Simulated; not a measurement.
# NH− (quartet): trial inputs and their diagnosis at distance N1–H2 = 1.176 Å

2 inputs are run for NH− (quartet) as typed; the log has to tell whether the result can be used and what must change.

Method: the settings change from run to run; program: unnamed code, Gaussian basis.

13 further runs of the same task are left out: 12 that didn't finish, 1 set aside as unsound or not needed. Runs told in other sessions of the task aren't counted.

## (1) The system

The geometry derives from a PBE0/def2-TZVPD stationary point (not a proven minimum). One bond is set to the value named and the two fragments are kept rigid.

2 atoms, charge -1, spin multiplicity 4.

Atoms are counted from 1 here; the program's logs count them from 0.

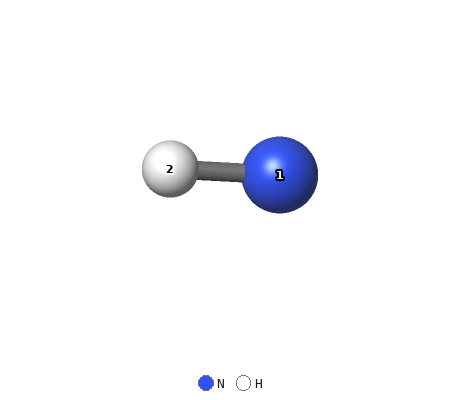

The geometry (nitrogen blue, hydrogen white); atoms are numbered from 1 in the order of the file.

## (2) Attempt 1

Input file in.yaml:

```yaml
crystal:
  periodic: [false, false, false]
  atoms:
    - {symbol: N, position_ang: [0.000000, 0.000000, 0.000000]}
    - {symbol: H, position_ang: [0.000000, 0.000000, 1.176000]}
basis:
  gaussian: {orbitals: "6-31++G**"}
total_charge: -1
magnetization: {spin_polarized: false, initial_magnetization: 3}
correlation: {method: fic_mrcisd_q, electrons: valence, active_space: {window: {electrons: 2, orbitals: 1}}}
```

On the command line:

```
dft run in.yaml --threads 1 --pin off --events-out ev --progress --plain --max-ram 2393MiB
```

Output:

```text
Functional definition: HF
  name "HF"
  cite "Fock, Z. Phys. 61, 126 (1930) doi:10.1007/BF01340294"
  parent pbe
  exchange = exact_x
  correlation = 0
232 factors; integrals over basis functions are off by at most 1.5e-3 eV
mean field evaluation 1: about -1486.4320 eV, gradient 3.8e1 eV
mean field evaluation 2: about -1486.4335 eV, gradient 3.8e1 eV
mean field evaluation 4: about -1493.9294 eV, gradient 3.8e0 eV
mean field evaluation 8: about -1494.0001 eV, gradient 1.4e-3 eV
a density is far from that of the atoms, so the factors are made again for it
241 factors; integrals over basis functions are off by at most 1.5e-3 eV
mean field evaluation 16: about -1494.0001 eV, gradient 1.9e-6 eV
mean field -1494.00008221 eV, -54.9034903516 hartree, gradient 1.9e-6 eV, S^2 3.750000; 1 other end points of the search recorded, 0 dependent functions left out
reference -1494.00008221 eV, -54.9034903516 hartree; 6, 3 occupied and 19, 22 virtual orbitals, 241 factors
Error: 2 electrons in 1 orbitals form no window around the highest filled level of the reference
```

Run time: 0.12 s. Hardware: 1 thread of AMD EPYC 7B13, shared host.

Diagnosis: The run stopped with an error. The active window can't be built from these electrons and orbitals. To mend it, choose counts that fit the spin, the electrons and the basis.

## (3) Attempt 2

Input file in.yaml:

```yaml
crystal:
  periodic: [false, false, false]
  atoms:
    - {symbol: N, position_ang: [0.000000, 0.000000, 0.000000]}
    - {symbol: H, position_ang: [0.000000, 0.000000, 1.176000]}
basis:
  gaussian: {orbitals: "6-31G*"}
total_charge: -1
magnetization: {spin_polarized: false, initial_magnetization: 3}
correlation: {active_space: {ras: {orbitals: [2, 3, 11], electrons: 4, max_holes: 2, max_particles: 2}, fixed_orbitals: true}}
```

Launched as before.

Output:

```text
Functional definition: HF
  name "HF"
  cite "Fock, Z. Phys. 61, 126 (1930) doi:10.1007/BF01340294"
  parent pbe
  exchange = exact_x
  correlation = 0
168 factors; integrals over basis functions are off by at most 1.1e-3 eV
mean field evaluation 1: about -1487.6525 eV, gradient 2.3e1 eV
mean field evaluation 2: about -1487.6548 eV, gradient 2.3e1 eV
mean field evaluation 4: about -1490.0128 eV, gradient 1.8e0 eV
mean field evaluation 8: about -1490.0249 eV, gradient 1.0e-4 eV
mean field -1490.02488009 eV, -54.7574043681 hartree, gradient 1.4e-6 eV, S^2 3.750000; 0 other end points of the search recorded, 0 dependent functions left out
reference -1490.02488009 eV, -54.7574043681 hartree; 6, 3 occupied and 11, 14 virtual orbitals, 168 factors
Error: 4 electrons in 16 orbitals form no window around the highest filled level of the reference
```

Wall time 0.09 s (1 thread of AMD EPYC 7B13, shared host).

Diagnosis: The run stopped with an error. The electron count of the restricted space is wrong. To mend it, count the correlated electrons again.

## (4) Summary

```tsv
attempt	level	ended	cause	time
1	MRCISD+Q(2,1)/6-31++G**	stopped by an error	the active window can't be built from these electrons and orbitals	0.12 s
2	CISD/6-31G*	stopped by an error	the electron count of the restricted space is wrong	0.09 s
```

2 stopped by an error.
